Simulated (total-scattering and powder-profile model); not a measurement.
# Pair distribution function of MnO₂

Pyrolusite (MnO₂), tetragonal, space group P4₂/mnm (No. 136), a = 4.398 Å and c = 2.873 Å. Total scattering of X-rays by this structure would give the G(r) below, computed and cut at Q = 27 Å⁻¹.

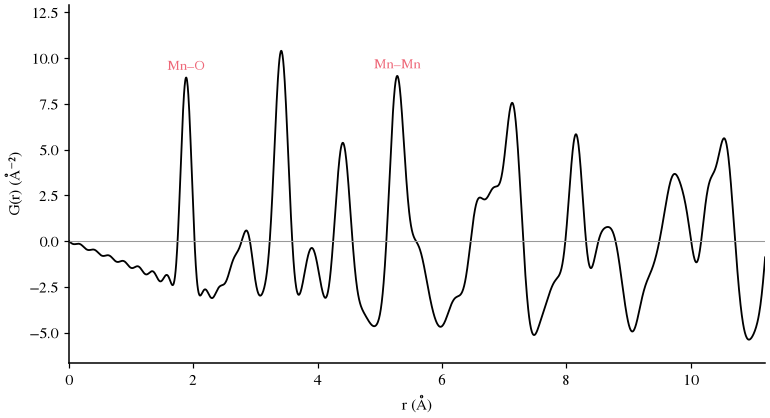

Mn–O pairs make the first peak, at 1.88 Å. In the structure Mn has six O neighbours at 1.89 Å. Next come O–O pairs at 2.42 Å. With X-rays a pair counts by the product of its electrons: Mn–Mn weighs 10 times as much as O–O. Below the first distance there are no pairs, so G(r) falls along −4πρ₀r, here with ρ₀ = 0.108 atoms/Å³; the ripples on that line and between the peaks come from the cut at Q = 27 Å⁻¹.
